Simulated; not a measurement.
# SiNH₄ (doublet): correlated methods under varied settings

Aim: run SiNH₄ (doublet) at one geometry under a spread of methods and options, and see what each costs and gives.

Program: an electronic-structure code, Gaussian basis. Level of theory: the settings change from run to run. These are calculated values, not measurements.

21 further runs of the same task are left out: 1 for a known fault of the program, 11 that didn't finish, 9 set aside as unsound or not needed.

### 1 The geometry

The geometry is a PBE0/def2-TZVP stationary point (not a proven minimum).

6 atoms, charge 0, spin multiplicity 2.

Atoms are counted from 1 here; the program's logs count them from 0.

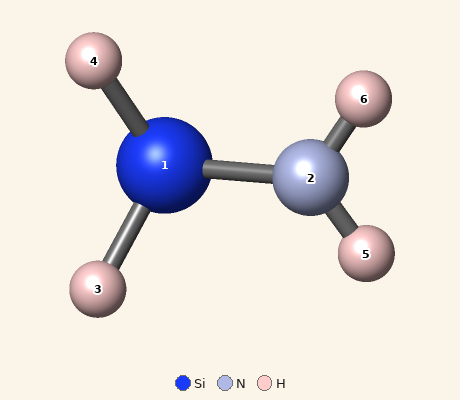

The geometry (silicon blue, nitrogen light blue, hydrogen pink); atoms are numbered from 1 in the order of the file.

Coordinates:

```
Si   -0.0906    0.0000    0.5953
N     0.1128    0.0000   -1.1178
H     0.5792   -1.2268    1.1210
H     0.5792    1.2268    1.1210
H    -0.0998   -0.8301   -1.6484
H    -0.0998    0.8301   -1.6484
```

### 2 BCCD on UHF/6-31G*

The input, in.yaml:

```yaml
crystal:
  periodic: [false, false, false]
  atoms:
    - {symbol: Si, position_ang: [-0.090650, 0.000000, 0.595316]}
    - {symbol: N, position_ang: [0.112778, 0.000000, -1.117785]}
    - {symbol: H, position_ang: [0.579153, -1.226824, 1.121000]}
    - {symbol: H, position_ang: [0.579153, 1.226824, 1.121000]}
    - {symbol: H, position_ang: [-0.099805, -0.830073, -1.648445]}
    - {symbol: H, position_ang: [-0.099805, 0.830073, -1.648445]}
basis:
  gaussian: {orbitals: "6-31G*"}
magnetization: {spin_polarized: true, initial_magnetization: 1}
correlation: {method: bccd, electrons: all}
accuracy: high
output: {forces: true}
```

Launch:

```console
$ dft run in.yaml --threads 1 --pin off --events-out ev --progress --plain --max-ram 2393MiB
```

Output:

```text
Functional definition: HF
  name "HF"
  cite "Fock, Z. Phys. 61, 126 (1930) doi:10.1007/BF01340294"
  parent pbe
  exchange = exact_x
  correlation = 0
904 factors; integrals over basis functions are off by at most 4.0e-9 eV
mean field evaluation 1: about -9404.0329 eV, gradient 2.0e1 eV
mean field evaluation 2: about -9404.0693 eV, gradient 2.0e1 eV
mean field evaluation 4: about -9405.9133 eV, gradient 2.0e0 eV
mean field evaluation 8: about -9405.9584 eV, gradient 2.0e-1 eV
mean field evaluation 16: about -9405.9598 eV, gradient 1.9e-8 eV
mean field evaluation 32: about -9401.0370 eV, gradient 1.6e-1 eV
mean field -9405.95979815 eV, -345.6626469935 hartree, gradient 1.9e-8 eV, S^2 0.754740; 0 other end points of the search recorded, 0 dependent functions left out
reference -9405.95979815 eV, -345.6626469935 hartree; 13, 12 occupied and 29, 30 virtual orbitals, 904 factors
second order -6.72932898 eV of doubles, -0.00000000 eV of singles
cycle   1  -7.18445092 eV  change   -4.6e-1 eV  update   6.5e-2
cycle   2  -7.42249010 eV  change   -2.4e-1 eV  update   2.4e-2
cycle   3  -7.46057825 eV  change   -3.8e-2 eV  update   1.2e-2
cycle   4  -7.45333056 eV  change    7.2e-3 eV  update   4.9e-3
cycle   5  -7.45234065 eV  change    9.9e-4 eV  update   2.6e-3
cycle   6  -7.45172487 eV  change    6.2e-4 eV  update   1.1e-3
cycle   7  -7.45178395 eV  change   -5.9e-5 eV  update   3.2e-4
cycle   8  -7.45184243 eV  change   -5.8e-5 eV  update   1.2e-4
cycle   9  -7.45187085 eV  change   -2.8e-5 eV  update   4.7e-5
cycle  10  -7.45185221 eV  change    1.9e-5 eV  update   1.9e-5
cycle  11  -7.45185662 eV  change   -4.4e-6 eV  update   7.4e-6
cycle  12  -7.45185471 eV  change    1.9e-6 eV  update   3.0e-6
cycle  13  -7.45185565 eV  change   -9.3e-7 eV  update   1.2e-6
cycle  14  -7.45185507 eV  change    5.7e-7 eV  update   5.2e-7
cycle  15  -7.45185488 eV  change    1.9e-7 eV  update   1.9e-7
cycle  16  -7.45185489 eV  change   -1.0e-8 eV  update   6.8e-8
cycle  17  -7.45185488 eV  change    6.9e-9 eV  update   3.2e-8
cycle  18  -7.45185489 eV  change   -4.0e-9 eV  update   1.9e-8
cycle  19  -7.45185479 eV  change    9.6e-8 eV  update   6.2e-8
cycle  20  -7.45185479 eV  change    4.1e-9 eV  update   1.8e-8
cycle  21  -7.45185479 eV  change   4.6e-10 eV  update   4.6e-9
cycle  22  -7.45185479 eV  change  -9.1e-10 eV  update   1.8e-9
the calculation of the forces begins
Total energy: -9413.41165294 eV, -345.9364976059 hartree
Atom 0 at    -0.090650     0.000000     0.595316 Å, force    -0.059565    -0.000000     0.334333 eV/Å
Atom 1 at     0.112778     0.000000    -1.117785 Å, force     0.166414     0.000000    -0.118062 eV/Å
Atom 2 at     0.579153    -1.226824     1.121000 Å, force     0.015444    -0.051843     0.045834 eV/Å
Atom 3 at     0.579153     1.226824     1.121000 Å, force     0.015444     0.051843     0.045834 eV/Å
Atom 4 at    -0.099805    -0.830073    -1.648445 Å, force    -0.068869    -0.230302    -0.153970 eV/Å
Atom 5 at    -0.099805     0.830073    -1.648445 Å, force    -0.068869     0.230302    -0.153970 eV/Å
Dipole moment:    -0.150815     0.000000    -0.287055 e Å
```

Wall time 27 s (1 thread of Arm Neoverse V1, shared host); peak memory 0.39 GiB.

From the report: ⟨S²⟩ of the determinant 0.755 (pure doublet: 0.75); correlation -7.4519 eV; largest double amplitude 0.03.

### 3 BCCD(T) on UHF/def2-mTZVP

in.yaml, as its differences from that of step 2:

```diff
@@ -10,6 +10,5 @@
 basis:
-  gaussian: {orbitals: "6-31G*"}
+  gaussian: {orbitals: def2-mTZVP}
 magnetization: {spin_polarized: true, initial_magnetization: 1}
-correlation: {method: bccd, electrons: all}
-accuracy: high
-output: {forces: true}
+correlation: {method: bccd_t, electrons: valence}
+scf: {lower_state_search: off}
```

Same command.

Output:

```text
Functional definition: HF
  name "HF"
  cite "Fock, Z. Phys. 61, 126 (1930) doi:10.1007/BF01340294"
  parent pbe
  exchange = exact_x
  correlation = 0
these checks for a lower state are left out or cut short: stability, starts, cluster_reference, orbital_swaps, neighbouring_geometries, increment
482 factors; integrals over basis functions are off by at most 1.3e-3 eV
mean field evaluation 1: about -9404.6350 eV, gradient 2.3e1 eV
mean field evaluation 2: about -9404.6353 eV, gradient 2.3e1 eV
mean field evaluation 4: about -9407.0207 eV, gradient 2.1e0 eV
mean field evaluation 8: about -9407.0718 eV, gradient 2.5e-3 eV
mean field -9407.07178373 eV, -345.7035117100 hartree, gradient 3.1e-6 eV, S^2 0.754947; 0 other end points of the search recorded, 0 dependent functions left out
6 core orbitals not correlated: weight in the atoms' cores, before any rotation towards them, 1.000 or more for the frozen orbitals, at most 0.000 for the correlated occupied ones
reference -9407.07178373 eV, -345.7035117100 hartree; 7, 6 occupied and 40, 41 virtual orbitals, 482 factors
second order -6.67611069 eV of doubles, -0.00000000 eV of singles
cycle   1  -7.08296368 eV  change   -4.1e-1 eV  update   6.7e-2
cycle   2  -7.32893625 eV  change   -2.5e-1 eV  update   2.4e-2
cycle   3  -7.36794050 eV  change   -3.9e-2 eV  update   1.1e-2
cycle   4  -7.36217192 eV  change    5.8e-3 eV  update   4.5e-3
cycle   5  -7.36198673 eV  change    1.9e-4 eV  update   2.4e-3
cycle   6  -7.36104875 eV  change    9.4e-4 eV  update   1.0e-3
cycle   7  -7.36121007 eV  change   -1.6e-4 eV  update   3.5e-4
cycle   8  -7.36122811 eV  change   -1.8e-5 eV  update   1.3e-4
cycle   9  -7.36125889 eV  change   -3.1e-5 eV  update   4.9e-5
cycle  10  -7.36124344 eV  change    1.5e-5 eV  update   2.0e-5
cycle  11  -7.36125064 eV  change   -7.2e-6 eV  update   8.4e-6
perturbative correction -0.22314338 eV, -0.0082003681 hartree
Total energy: -9414.65617776 eV, -345.9822330496 hartree
Checks for a lower state left out: stability, starts, cluster_reference, orbital_swaps, neighbouring_geometries, increment
```

Wall time 1.8 s (1 thread of Arm Neoverse V1, shared host).

From the report: ⟨S²⟩ of the determinant 0.755 (pure doublet: 0.75); correlation -7.5844 eV; largest double amplitude 0.03.

### 4 MRCISD+Q(relaxed)(11,7)/6-31G

in.yaml, as its differences from that of step 3:

```diff
@@ -10,5 +10,5 @@
 basis:
-  gaussian: {orbitals: def2-mTZVP}
-magnetization: {spin_polarized: true, initial_magnetization: 1}
-correlation: {method: bccd_t, electrons: valence}
-scf: {lower_state_search: off}
+  gaussian: {orbitals: 6-31G}
+magnetization: {spin_polarized: false, initial_magnetization: 1}
+correlation: {method: fic_mrcisd_q_relaxed, electrons: outside_noble_gas, active_space: {window: {electrons: 11, orbitals: 7}}}
+scf: {lower_state_search: light}
```

Same command.

Output:

```text
Functional definition: HF
  name "HF"
  cite "Fock, Z. Phys. 61, 126 (1930) doi:10.1007/BF01340294"
  parent pbe
  exchange = exact_x
  correlation = 0
400 factors; integrals over basis functions are off by at most 2.4e-4 eV
mean field evaluation 1: about -9402.6120 eV, gradient 2.6e1 eV
mean field evaluation 2: about -9402.6142 eV, gradient 2.6e1 eV
mean field evaluation 4: about -9404.2081 eV, gradient 2.5e0 eV
mean field evaluation 8: about -9404.2342 eV, gradient 4.0e-4 eV
mean field -9404.23419954 eV, -345.5992324144 hartree, gradient 2.0e-6 eV, S^2 0.750000; 0 other end points of the search recorded, 0 dependent functions left out
reference -9404.23419954 eV, -345.5992324144 hartree; 13, 12 occupied and 17, 18 virtual orbitals, 400 factors
state -9404.76195940 eV, -345.6186272313 hartree
contracted CI cycle   1: correlation -0.00000000 eV, -0.0000000000 hartree, residual 1.69e1 eV
contracted CI cycle   2: correlation -3.84147283 eV, -0.1411715228 hartree, residual 4.21e0 eV
contracted CI cycle   3: correlation -4.10198207 eV, -0.1507450605 hartree, residual 1.48e0 eV
contracted CI cycle   4: correlation -4.13755096 eV, -0.1520521931 hartree, residual 5.04e-1 eV
contracted CI cycle   5: correlation -4.14210869 eV, -0.1522196866 hartree, residual 1.30e-1 eV
contracted CI cycle   6: correlation -4.14243187 eV, -0.1522315634 hartree, residual 5.09e-2 eV
contracted CI cycle   7: correlation -4.14247831 eV, -0.1522332700 hartree, residual 1.71e-2 eV
contracted CI cycle   8: correlation -4.14248475 eV, -0.1522335067 hartree, residual 8.30e-3 eV
contracted CI cycle   9: correlation -4.14248596 eV, -0.1522335513 hartree, residual 3.01e-3 eV
contracted CI cycle  10: correlation -4.14248615 eV, -0.1522335583 hartree, residual 1.21e-3 eV
state -9404.76195940 eV, -345.6186272313 hartree; corrected -9409.20866665 eV, -345.7820407087 hartree
state -9404.72510727 eV, -345.6172729407 hartree
contracted CI cycle   1: correlation -0.00000000 eV, -0.0000000000 hartree, residual 1.71e1 eV
contracted CI cycle   2: correlation -3.89369003 eV, -0.1430904693 hartree, residual 4.34e0 eV
contracted CI cycle   3: correlation -4.15627672 eV, -0.1527403521 hartree, residual 1.45e0 eV
contracted CI cycle   4: correlation -4.18995093 eV, -0.1539778567 hartree, residual 4.65e-1 eV
contracted CI cycle   5: correlation -4.19361327 eV, -0.1541124452 hartree, residual 1.65e-1 eV
contracted CI cycle   6: correlation -4.19402054 eV, -0.1541274120 hartree, residual 5.82e-2 eV
contracted CI cycle   7: correlation -4.19408012 eV, -0.1541296014 hartree, residual 1.96e-2 eV
contracted CI cycle   8: correlation -4.19408725 eV, -0.1541298636 hartree, residual 6.96e-3 eV
contracted CI cycle   9: correlation -4.19408815 eV, -0.1541298966 hartree, residual 2.47e-3 eV
contracted CI cycle  10: correlation -4.19408825 eV, -0.1541299004 hartree, residual 9.01e-4 eV
state -9404.72510727 eV, -345.6172729407 hartree; corrected -9409.22583310 eV, -345.7826715642 hartree
state -9404.72510727 eV, -345.6172729407 hartree; corrected -9409.22583310 eV, -345.7826715642 hartree
WARN: 1 active orbitals are nearly empty or full. The corrections depend on them more than the energy does, and are more stable in an active space without them
WARN: the results are in doubt because another end's mean lies 0.037 eV lower, and its corrected mean 0.017 eV higher
Total energy: -9409.22583310 eV, -345.7826715642 hartree
In doubt: another end's mean lies 0.037 eV lower, and its corrected mean 0.017 eV higher
```

It took 2.8 s on 1 thread of Arm Neoverse V1, shared host.

From the report: 96 determinants; active occupations 2.00, 2.00, 2.00, 2.00, 1.98, 1.00, 0.02. Mind the lines of doubt at the end of the log.

### 5 CASSCF(9,6)/6-31G*

in.yaml, as its differences from that of step 4:

```diff
@@ -10,5 +10,4 @@
 basis:
-  gaussian: {orbitals: 6-31G}
+  gaussian: {orbitals: "6-31G*"}
 magnetization: {spin_polarized: false, initial_magnetization: 1}
-correlation: {method: fic_mrcisd_q_relaxed, electrons: outside_noble_gas, active_space: {window: {electrons: 11, orbitals: 7}}}
-scf: {lower_state_search: light}
+correlation: {active_space: {window: {electrons: 9, orbitals: 6}, states: [{multiplicity: 2, weights: [1, 1, 0.5, 0.5]}]}}
```

The command is unchanged.

Output:

```text
Functional definition: HF
  name "HF"
  cite "Fock, Z. Phys. 61, 126 (1930) doi:10.1007/BF01340294"
  parent pbe
  exchange = exact_x
  correlation = 0
796 factors; integrals over basis functions are off by at most 1.8e-7 eV
mean field evaluation 1: about -9404.0109 eV, gradient 2.7e1 eV
mean field evaluation 2: about -9404.0457 eV, gradient 2.7e1 eV
mean field evaluation 4: about -9405.8738 eV, gradient 3.0e0 eV
mean field evaluation 8: about -9405.9169 eV, gradient 1.7e-1 eV
mean field -9405.91722864 eV, -345.6610825930 hartree, gradient 3.3e-6 eV, S^2 0.750000; 0 other end points of the search recorded, 0 dependent functions left out
reference -9405.91722864 eV, -345.6610825930 hartree; 13, 12 occupied and 29, 30 virtual orbitals, 796 factors
state -9405.86679793 eV, -345.6592292985 hartree
state -9401.37658215 eV, -345.4942169121 hartree
state -9400.27352691 eV, -345.4536803798 hartree
state -9398.83529795 eV, -345.4008264401 hartree
Total energy: -9402.26593084 eV, -345.5268998735 hartree
```

Wall time 4 s (1 thread of Arm Neoverse V1, shared host).

From the report: 90 determinants; active occupations (of the averaged states) 2.00, 1.99, 1.83, 1.81, 1.02, 0.35.

### 6 All runs side by side

 † marks a result that the program doubts.

```csv
level,correlated,functions,energy (eV),time
BCCD on UHF/6-31G*,all,42,-9413.4117,27 s
BCCD(T) on UHF/def2-mTZVP,valence,53,-9414.6562,1.8 s
"MRCISD+Q(relaxed)(11,7)/6-31G †",outside noble gas,30,-9409.2258,2.8 s
"CASSCF(9,6)/6-31G* (mean of several states)",,42,-9402.2659,4 s
```

### 7 Summary of results

| quantity | value |
| --- | --- |
| runs | 4 |
| quickest | BCCD(T) on UHF/def2-mTZVP, 1.8 s |
| slowest | BCCD on UHF/6-31G*, 27 s |

In words: Total energies in different bases, with other cores or another treatment of relativity can't be set against each other. BCCD on UHF/6-31G* took 15 times as long as BCCD(T) on UHF/def2-mTZVP; the jobs differ in more than the method.
